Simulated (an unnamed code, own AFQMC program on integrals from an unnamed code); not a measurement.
**CH3Al (singlet): AFQMC on the coupled-cluster ladder at distance Al1–C2 = 4.155 Å, cc-pVDZ**

Aim: compute CH3Al (singlet) with auxiliary-field quantum Monte Carlo on the same integrals as coupled cluster, and set the energies side by side.

Program: unnamed code, Gaussian basis, and an in-house AFQMC program on its integrals; all values are calculated. Level of theory: cc-pVDZ, frozen cores. These are calculated values, not measurements.

The runs, in order: PBE (unrestricted); r2SCAN (unrestricted); PBE0 (unrestricted); B3LYP (unrestricted); wB97M-V (unrestricted); B2PLYP (unrestricted); CCSD(T) on RHF; CCSDT(Q) on RHF; Phaseless AFQMC, CISD trial on RHF; UHF; CCSD(T) on UHF; CCSDT(Q) on UHF; Phaseless AFQMC, CISD trial on UHF.

1 further run of the same task is left out (it didn't finish).

**1. The system**

The geometry derives from a PBE0/def2-TZVP stationary point (not a proven minimum). One bond is set to the value named and the two fragments are kept rigid.

5 atoms, charge 0, spin multiplicity 1.

Atoms are counted from 1 here; the program's logs count them from 0.

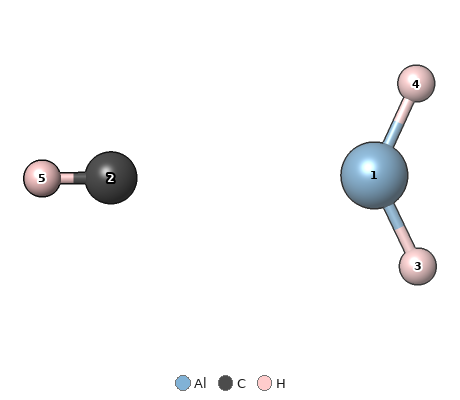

The structure; aluminium light blue, carbon dark grey, hydrogen pink; atoms are numbered from 1 in the order of the file.

**2. PBE (unrestricted)**

in.yaml reads:

```yaml
crystal:
  periodic: [false, false, false]
  atoms:
    - {symbol: Al, position_ang: [0.000000, 0.000000, 1.281125]}
    - {symbol: C, position_ang: [0.000000, 0.000000, -2.873875]}
    - {symbol: H, position_ang: [0.000000, 1.432477, 1.954239]}
    - {symbol: H, position_ang: [0.000000, -1.432476, 1.954239]}
    - {symbol: H, position_ang: [0.000000, 0.000000, -3.957564]}
basis:
  gaussian: {orbitals: cc-pVDZ}
magnetization: {spin_polarized: true, initial_magnetization: 0}
hamiltonian: {xc: {name: PBE}}
output: {orbitals: {seedname: orbitals}}
```

The run is started by

```sh
$ dft run in.yaml --threads 1 --pin off --events-out ev --progress --plain --max-ram 1382MiB
```

Log:

```text
Functional definition: PBE
  name "PBE"
  cite "Perdew, Burke & Ernzerhof, Phys. Rev. Lett. 77, 3865 (1996) doi:10.1103/PhysRevLett.77.3865"
  parent pbe
  parameter kappa = 0.804
  parameter beta = 0.06672455060314922
  exchange = pbe_x(kappa = kappa, mu = beta*pi^2/3)
  correlation = pbe_c(beta = beta)
607 factors; their error is unknown
mean field evaluation 1: about -7658.9526 eV, gradient 2.7e1 eV
mean field evaluation 2: about -7579.7791 eV, gradient 5.2e1 eV
mean field evaluation 4: about -7657.9012 eV, gradient 2.0e1 eV
mean field evaluation 8: about -7662.9198 eV, gradient 1.5e1 eV
mean field evaluation 16: about -7667.7963 eV, gradient 1.0e-1 eV
mean field evaluation 32: about -7668.8349 eV, gradient 2.6e-3 eV
mean field evaluation 64: about -7668.8360 eV, gradient 4.8e-3 eV
mean field evaluation 96: about -7667.7848 eV, gradient 2.6e-1 eV
mean field evaluation 128: about -7667.9814 eV, gradient 2.4e0 eV
mean field evaluation 160: about -7668.8035 eV, gradient 1.0e0 eV
mean field evaluation 192: about -7668.8320 eV, gradient 3.1e-5 eV
mean field evaluation 224: about -7668.8332 eV, gradient 4.2e-2 eV
mean field evaluation 256: about -7667.3957 eV, gradient 1.2e0 eV
mean field evaluation 288: about -7668.8355 eV, gradient 1.4e-1 eV
mean field evaluation 320: about -7667.7847 eV, gradient 7.0e0 eV
mean field evaluation 352: about -7668.7491 eV, gradient 2.0e-1 eV
mean field -7668.83493194 eV, -281.8244856257 hartree, gradient 6.0e-6 eV, S^2 1.137885; 25 other end points of the search recorded, 0 dependent functions left out
reference -7668.83497610 eV, -281.8244872487 hartree; 11, 11 occupied and 36, 36 virtual orbitals, 607 factors
Total energy: -7668.83497610 eV, -281.8244872487 hartree
```

Wall time 27 s (1 thread of Arm Neoverse V2, shared host).

From the report: ⟨S²⟩ of the determinant 1.138 (pure singlet: 0.00). The determinant is far from a pure spin state, so its energy mixes those of several spin states (harmless only where they are near-degenerate, as at dissociation).

**3. r2SCAN (unrestricted)**

Edit in.yaml of step 2 so:

```diff
@@ -11,3 +11,2 @@
 magnetization: {spin_polarized: true, initial_magnetization: 0}
-hamiltonian: {xc: {name: PBE}}
-output: {orbitals: {seedname: orbitals}}
+hamiltonian: {xc: {name: r2SCAN}}
```

Launched as before.

Log, cut to the lines that bear on the results:

```text
Functional definition: r2SCAN
  name "r2SCAN"
  cite "Furness, Kaplan, Ning, Perdew & Sun, J. Phys. Chem. Lett. 11, 8208 (2020) doi:10.1021/acs.jpclett.0c02405"
  cite "Furness, Kaplan, Ning, Perdew & Sun, J. Phys. Chem. Lett. 11, 9248 (2020) doi:10.1021/acs.jpclett.0c03077"
  parent r2scan
[...]
607 factors; their error is unknown
[...]
mean field -7672.92303118 eV, -281.9747205019 hartree, gradient 6.0e-6 eV, S^2 1.324759; 20 other end points of the search recorded, 0 dependent functions left out
reference -7672.92304769 eV, -281.9747211086 hartree; 11, 11 occupied and 36, 36 virtual orbitals, 607 factors
Total energy: -7672.92304769 eV, -281.9747211086 hartree
```

Run time: 57 s. Hardware: 1 thread of Arm Neoverse V2, shared host.

From the report: ⟨S²⟩ of the determinant 1.325 (pure singlet: 0.00). The determinant is far from a pure spin state, so its energy mixes those of several spin states (harmless only where they are near-degenerate, as at dissociation).

**4. PBE0 (unrestricted)**

Edit in.yaml of step 3 so:

```diff
@@ -11,2 +11,3 @@
 magnetization: {spin_polarized: true, initial_magnetization: 0}
-hamiltonian: {xc: {name: r2SCAN}}
+hamiltonian: {xc: {name: PBE0}}
+output: {orbitals: {seedname: orbitals}}
```

The command is unchanged.

Log, cut to the lines that bear on the results:

```text
Functional definition: PBE0
  name "PBE0"
  cite "Adamo & Barone, J. Chem. Phys. 110, 6158 (1999) doi:10.1063/1.478522"
  cite "Perdew, Burke & Ernzerhof, Phys. Rev. Lett. 77, 3865 (1996) doi:10.1103/PhysRevLett.77.3865"
  parent pbe
[...]
443 factors; integrals over basis functions are off by at most 9.9e-4 eV
[...]
mean field -7669.81591268 eV, -281.8605360029 hartree, gradient 3.4e-6 eV, S^2 1.201208; 17 other end points of the search recorded, 0 dependent functions left out
reference -7669.81594662 eV, -281.8605372503 hartree; 11, 11 occupied and 36, 36 virtual orbitals, 443 factors
Total energy: -7669.81594662 eV, -281.8605372503 hartree
```

Wall time 17 s (1 thread of Arm Neoverse V2, shared host).

From the report: ⟨S²⟩ of the determinant 1.201 (pure singlet: 0.00). The determinant is far from a pure spin state, so its energy mixes those of several spin states (harmless only where they are near-degenerate, as at dissociation).

**5. B3LYP (unrestricted)**

Edit in.yaml of step 4 so:

```diff
@@ -11,3 +11,2 @@
 magnetization: {spin_polarized: true, initial_magnetization: 0}
-hamiltonian: {xc: {name: PBE0}}
-output: {orbitals: {seedname: orbitals}}
+hamiltonian: {xc: {name: B3LYP}}
```

The command is unchanged.

Log, cut to the lines that bear on the results:

```text
Functional definition: B3LYP
  name "B3LYP"
  cite "Stephens, Devlin, Chabalowski & Frisch, J. Phys. Chem. 98, 11623 (1994) doi:10.1021/j100096a001"
  cite "Becke, Phys. Rev. A 38, 3098 (1988) doi:10.1103/PhysRevA.38.3098"
  cite "Lee, Yang & Parr, Phys. Rev. B 37, 785 (1988) doi:10.1103/PhysRevB.37.785"
  cite "Vosko, Wilk & Nusair, Can. J. Phys. 58, 1200 (1980) doi:10.1139/p80-159"
[...]
443 factors; integrals over basis functions are off by at most 9.9e-4 eV
[...]
mean field -7675.24124779 eV, -282.0599133910 hartree, gradient 3.9e-6 eV, S^2 1.089622; 20 other end points of the search recorded, 0 dependent functions left out
reference -7675.24151008 eV, -282.0599230299 hartree; 11, 11 occupied and 36, 36 virtual orbitals, 443 factors
Total energy: -7675.24151008 eV, -282.0599230299 hartree
```

Run time: 20 s. Hardware: 1 thread of Arm Neoverse V2, shared host.

From the report: ⟨S²⟩ of the determinant 1.090 (pure singlet: 0.00). The determinant is far from a pure spin state, so its energy mixes those of several spin states (harmless only where they are near-degenerate, as at dissociation).

**6. wB97M-V (unrestricted)**

Edit in.yaml of step 5 so:

```diff
@@ -11,2 +11,3 @@
 magnetization: {spin_polarized: true, initial_magnetization: 0}
-hamiltonian: {xc: {name: B3LYP}}
+hamiltonian: {xc: {name: wB97M-V}}
+output: {orbitals: {seedname: orbitals}}
```

Same command.

Log, cut to the lines that bear on the results:

```text
Functional definition: wB97M-V
  name "wB97M-V"
  cite "Mardirossian & Head-Gordon, J. Chem. Phys. 144, 214110 (2016) doi:10.1063/1.4952647"
  cite "Becke, J. Chem. Phys. 107, 8554 (1997) doi:10.1063/1.475007"
  cite "Vydrov & Van Voorhis, J. Chem. Phys. 133, 244103 (2010) doi:10.1063/1.3521275"
  # Of w^i u^j: cxij and so on, Table III.
[...]
  gx(w, u) = 1 - cx + cx01*u + cx10*w
  gss(w, u) = css00 + css04*u^4 + css10*w + css20*w^2 + css43*w^4*u^3
  gos(w, u) = cos00 + cos10*w + (cos20 + cos21*u)*w^2 + (cos60 + cos61*u)*w^6
[...]
      + integral(e_c_pw_mod_opposite_spin*gos(b97_w_opposite, b97_u_opposite)) + vv10(b, c)
443 factors; integrals over basis functions are off by at most 9.9e-4 eV
165 factors; integrals over basis functions are off by at most 3.6e-5 eV
[...]
mean field -7673.09752181 eV, -281.9811329140 hartree, gradient 2.4e-6 eV, S^2 1.002272; 7 other end points of the search recorded, 0 dependent functions left out
reference -7673.09757126 eV, -281.9811347314 hartree; 11, 11 occupied and 36, 36 virtual orbitals, 443 factors
Total energy: -7673.09757126 eV, -281.9811347314 hartree
```

Run time: 26 s. Hardware: 1 thread of Arm Neoverse V2, shared host.

From the report: ⟨S²⟩ of the determinant 1.002 (pure singlet: 0.00). The determinant is far from a pure spin state, so its energy mixes those of several spin states (harmless only where they are near-degenerate, as at dissociation).

**7. B2PLYP (unrestricted)**

Edit in.yaml of step 6 so:

```diff
@@ -11,3 +11,3 @@
 magnetization: {spin_polarized: true, initial_magnetization: 0}
-hamiltonian: {xc: {name: wB97M-V}}
-output: {orbitals: {seedname: orbitals}}
+hamiltonian: {xc: {name: B2PLYP}}
+correlation: {electrons: outside_noble_gas}
```

Same command.

Log, cut to the lines that bear on the results:

```text
Functional definition: B2PLYP
  name "B2PLYP"
  cite "Grimme, J. Chem. Phys. 124, 034108 (2006) doi:10.1063/1.2148954"
  cite "Becke, Phys. Rev. A 38, 3098 (1988) doi:10.1103/PhysRevA.38.3098"
  cite "Lee, Yang & Parr, Phys. Rev. B 37, 785 (1988) doi:10.1103/PhysRevB.37.785"
[...]
443 factors; integrals over basis functions are off by at most 9.9e-4 eV
[...]
mean field -7668.71167411 eV, -281.8199559842 hartree, gradient 3.4e-10 eV, S^2 1.173029; 12 other end points of the search recorded, 0 dependent functions left out
6 core orbitals not correlated: weight in the atoms' cores, before any rotation towards them, 1.000 or more for the frozen orbitals, at most 0.000 for the correlated occupied ones
reference -7668.71184143 eV, -281.8199621328 hartree; 5, 5 occupied and 36, 36 virtual orbitals, 443 factors
second order -4.48902336 eV of doubles, -0.00000000 eV of singles
Total energy: -7669.92387773 eV, -281.8645036456 hartree
```

Run time: 13 s. Hardware: 1 thread of Arm Neoverse V2, shared host.

From the report: ⟨S²⟩ of the determinant 1.173 (pure singlet: 0.00). The determinant is far from a pure spin state, so its energy mixes those of several spin states (harmless only where they are near-degenerate, as at dissociation).

**8. CCSD(T) on RHF**

Edit in.yaml of step 7 so:

```diff
@@ -10,4 +10,3 @@
   gaussian: {orbitals: cc-pVDZ}
-magnetization: {spin_polarized: true, initial_magnetization: 0}
-hamiltonian: {xc: {name: B2PLYP}}
-correlation: {electrons: outside_noble_gas}
+magnetization: {spin_polarized: false}
+correlation: {method: ccsd_t, electrons: outside_noble_gas, hamiltonian_folder: ham}
```

Launched as before.

Log, cut to the lines that bear on the results:

```text
Functional definition: HF
  name "HF"
  cite "Fock, Z. Phys. 61, 126 (1930) doi:10.1007/BF01340294"
  parent pbe
[...]
443 factors; integrals over basis functions are off by at most 9.9e-4 eV
[...]
mean field -7650.52473310 eV, -281.1515982294 hartree, gradient 1.0e-8 eV, S^2 0.000000; 14 other end points of the search recorded, 0 dependent functions left out; unrestricted orbitals would lower it
determinant -7650.52473310 eV, -281.1515982294 hartree, with singles and doubles -7657.94713098 eV, -281.4243663206 hartree
determinant -7650.51603171 eV, -281.1512784594 hartree, with singles and doubles -7657.93172555 eV, -281.4238001812 hartree
determinant -7649.94275794 eV, -281.1302110367 hartree, with singles and doubles -7656.71009645 eV, -281.3789061399 hartree
determinant -7649.72053164 eV, -281.1220443709 hartree, with singles and doubles -7655.83953252 eV, -281.3469135055 hartree
determinant -7640.89375078 eV, -280.7976661572 hartree, with singles and doubles -7649.03062814 eV, -281.0966908848 hartree
determinant -7650.52473310 eV, -281.1515982294 hartree, with singles and doubles -7658.61532838 eV, -281.4489221222 hartree
determinant -7650.51603171 eV, -281.1512784594 hartree, with singles and doubles -7658.61110492 eV, -281.4487669126 hartree
[...]
unrestricted determinant -7654.47321022 eV, -281.2967020873 hartree, S^2 1.3687
6 core orbitals not correlated: weight in the atoms' cores, before any rotation towards them, 1.000 or more for the frozen orbitals, at most 0.000 for the correlated occupied ones
reference -7650.52473310 eV, -281.1515982294 hartree; 5, 5 occupied and 36, 36 virtual orbitals, 443 factors
second order -6.05898332 eV of doubles, -0.00000000 eV of singles
cycle   1  -5.97537287 eV  change    -1.5e0 eV  update   1.5e-1
[...]
cycle  24  -8.09059238 eV  change    1.8e-6 eV  update   1.2e-6
perturbative correction -1.13790708 eV, -0.0418173139 hartree
WARN: these amplitudes may be one of several solutions (largest doubles amplitude 0.87, level shift 5.55 eV)
Total energy: -7659.75323256 eV, -281.4907393293 hartree
```

It took 5.5 s on 1 thread of Arm Neoverse V2, shared host.

From the report: correlation -9.2285 eV; T1 0.088; largest double amplitude 0.87. The report flags that the cluster equations may have other roots.

This run also writes the integrals to the folder ham.

**9. CCSDT(Q) on RHF**

Edit in.yaml of step 8 so:

```diff
@@ -11,2 +11,2 @@
 magnetization: {spin_polarized: false}
-correlation: {method: ccsd_t, electrons: outside_noble_gas, hamiltonian_folder: ham}
+correlation: {method: ccsdt_q, electrons: outside_noble_gas}
```

Launched as before.

Log, cut to the lines that bear on the results:

```text
Functional definition: HF
  name "HF"
  cite "Fock, Z. Phys. 61, 126 (1930) doi:10.1007/BF01340294"
  parent pbe
[...]
837 factors; integrals over basis functions are off by at most 2.5e-7 eV
[...]
mean field -7650.52473461 eV, -281.1515982849 hartree, gradient 6.3e-9 eV, S^2 0.000000; 14 other end points of the search recorded, 0 dependent functions left out; unrestricted orbitals would lower it
determinant -7650.52473461 eV, -281.1515982849 hartree, with singles and doubles -7657.94715690 eV, -281.4243672729 hartree
determinant -7650.51604278 eV, -281.1512788663 hartree, with singles and doubles -7657.93175949 eV, -281.4238014288 hartree
determinant -7649.94277889 eV, -281.1302118068 hartree, with singles and doubles -7656.71011701 eV, -281.3789068954 hartree
determinant -7649.72056368 eV, -281.1220455485 hartree, with singles and doubles -7655.83959262 eV, -281.3469157144 hartree
determinant -7640.89375972 eV, -280.7976664858 hartree, with singles and doubles -7649.03068304 eV, -281.0966929025 hartree
determinant -7650.52473461 eV, -281.1515982849 hartree, with singles and doubles -7658.61535542 eV, -281.4489231157 hartree
determinant -7650.51604278 eV, -281.1512788663 hartree, with singles and doubles -7658.61114665 eV, -281.4487684461 hartree
[...]
unrestricted determinant -7654.47326343 eV, -281.2967040429 hartree, S^2 1.3687
6 core orbitals not correlated: weight in the atoms' cores, before any rotation towards them, 1.000 or more for the frozen orbitals, at most 0.000 for the correlated occupied ones
reference -7650.52473461 eV, -281.1515982849 hartree; 5, 5 occupied and 36, 36 virtual orbitals, 837 factors
second order -6.05910970 eV of doubles, -0.00000000 eV of singles
cycle   1  -5.97540926 eV  change    -1.5e0 eV  update   1.6e-1
[...]
cycle  38  -8.82993315 eV  change   -2.2e-7 eV  update   6.2e-8
perturbative correction -0.07328689 eV, -0.0026932437 hartree
WARN: these amplitudes may be one of several solutions (largest doubles amplitude 1.09, level shift 5.55 eV)
Total energy: -7659.42795466 eV, -281.4787855869 hartree
```

Run time: 20 s. Hardware: 1 thread of Arm Neoverse V2, shared host; peak memory 0.25 GiB.

From the report: correlation -8.9032 eV; T1 0.106; largest double amplitude 1.09. The report flags that the cluster equations may have other roots.

**10. Phaseless AFQMC, CISD trial on RHF**

It reads the integrals that the CCSD(T) run on this determinant wrote.

The run is started by

```sh
$ afqmc ham --method phaseless --trial cisd --walkers 60 --populations 1 --least-time 40 --time-step 0.005 --steps-per-block 50 --equilibration-blocks 40 --max-blocks 300 --target-error 0.00076 --factor-cut 1e-05 --seed 4861 --release-times 0.24,0.51,0.99,1.62,2.4 --release-step 0.03 --release-every 4 --taylor-order 6
```

Log:

```text
orbitals 41  electrons 5 5  factors 285 of 443
reference energy -281.15159823 Eh
CCSD correlation -0.29732305 Eh in 18 cycles, weight of the determinant in the CISD state 0.5064
energy of the start -281.448921 Eh
 block  time / (1/Eh)  mean weight  energy / Eh
     1     0.250  0.9991  -281.442023
     2     0.500  1.0006  -281.441165
     3     0.750  1.0006  -281.443690
     4     1.000  1.0010  -281.441445
     5     1.250  1.0009  -281.442697
     6     1.500  1.0019  -281.447400
     7     1.750  1.0006  -281.449217
     8     2.000  0.9993  -281.461233
     9     2.250  1.0004  -281.456019
    10     2.500  1.0010  -281.454188
    17     4.250  0.9988  -281.474725
    25     6.250  0.9994  -281.460733
    33     8.250  1.0002  -281.489972
    41    10.250  1.0023  -281.468678
    49    12.250  1.0007  -281.465451
    57    14.250  0.9986  -281.460030
    65    16.250  1.0001  -281.472785
    73    18.250  1.0029  -281.470527
    81    20.250  1.0021  -281.482884
    89    22.250  1.0000  -281.456085
    97    24.250  1.0009  -281.457006
   105    26.250  1.0013  -281.446606
   113    28.250  0.9984  -281.447228
   121    30.250  0.9987  -281.474959
   129    32.250  1.0011  -281.445733
   137    34.250  1.0008  -281.467317
   145    36.250  1.0011  -281.452795
   153    38.250  1.0002  -281.466023
   161    40.250  1.0013  -281.479250
   169    42.250  1.0007  -281.457701
   177    44.250  0.9989  -281.444945
   185    46.250  1.0025  -281.446436
   193    48.250  1.0006  -281.466411
   201    50.250  0.9987  -281.515972
   209    52.250  1.0010  -281.448944
   217    54.250  1.0006  -281.448764
   225    56.250  1.0020  -281.460553
   233    58.250  1.0018  -281.462737
   241    60.250  0.9970  -281.464910
   249    62.250  0.9996  -281.446043
   257    64.250  1.0000  -281.444790
   265    66.250  1.0000  -281.457759
   273    68.250  0.9983  -281.469011
   281    70.250  0.9987  -281.444431
   289    72.250  0.9995  -281.448443
   297    74.250  0.9960  -281.443760
   305    76.250  1.0024  -281.434675
   313    78.250  0.9996  -281.483530
   321    80.250  1.0030  -281.468013
   329    82.250  0.9982  -281.464336
   337    84.250  1.0003  -281.464242
blocks merged  error / Eh  count
     1  0.000832  300
     2  0.000979  150
     4  0.001175  75
     8  0.001324  37
    16  0.001491  18
    32  0.001619  9
released: time / (1/Eh)  energy / Eh  error  mean overlap
  0.24  -281.465517  0.002325  1.0006
  0.51  -281.464670  0.002304  1.0054
  0.99  -281.467679  0.002453  0.9963
  1.62  -281.468143  0.003217  0.9924
  2.40  -281.467353  0.003991  0.9950
energy -281.461264 +/- 0.001491 Eh
```

Energy -7658.9512 ± 0.0406 eV. Caveats: constraint bias not in the error; error above the target; other roots.

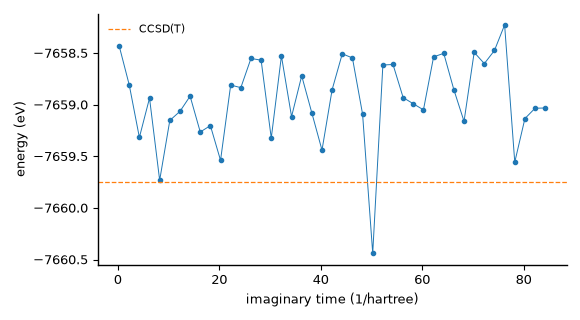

Block energies along the walk.

**11. UHF**

Edit in.yaml of step 9 so:

```diff
@@ -10,3 +10,4 @@
   gaussian: {orbitals: cc-pVDZ}
-magnetization: {spin_polarized: false}
-correlation: {method: ccsdt_q, electrons: outside_noble_gas}
+magnetization: {spin_polarized: true, initial_magnetization: 0}
+hamiltonian: {xc: hf}
+output: {orbitals: {seedname: orbitals}}
```

The run is started by

```sh
$ dft run in.yaml --threads 1 --pin off --events-out ev --progress --plain --max-ram 1382MiB
```

Log, cut to the lines that bear on the results:

```text
Functional definition: HF
  name "HF"
  cite "Fock, Z. Phys. 61, 126 (1930) doi:10.1007/BF01340294"
  parent pbe
[...]
443 factors; integrals over basis functions are off by at most 9.9e-4 eV
[...]
mean field -7654.47321022 eV, -281.2967020873 hartree, gradient 4.1e-6 eV, S^2 1.368736; 15 other end points of the search recorded, 0 dependent functions left out
reference -7654.47321022 eV, -281.2967020873 hartree; 11, 11 occupied and 36, 36 virtual orbitals, 443 factors
Total energy: -7654.47321022 eV, -281.2967020873 hartree
```

It took 2.4 s on 1 thread of Arm Neoverse V2, shared host.

From the report: ⟨S²⟩ of the determinant 1.369 (pure singlet: 0.00). The determinant is far from a pure spin state, so its energy mixes those of several spin states (harmless only where they are near-degenerate, as at dissociation).

[end of part 1 of 2]
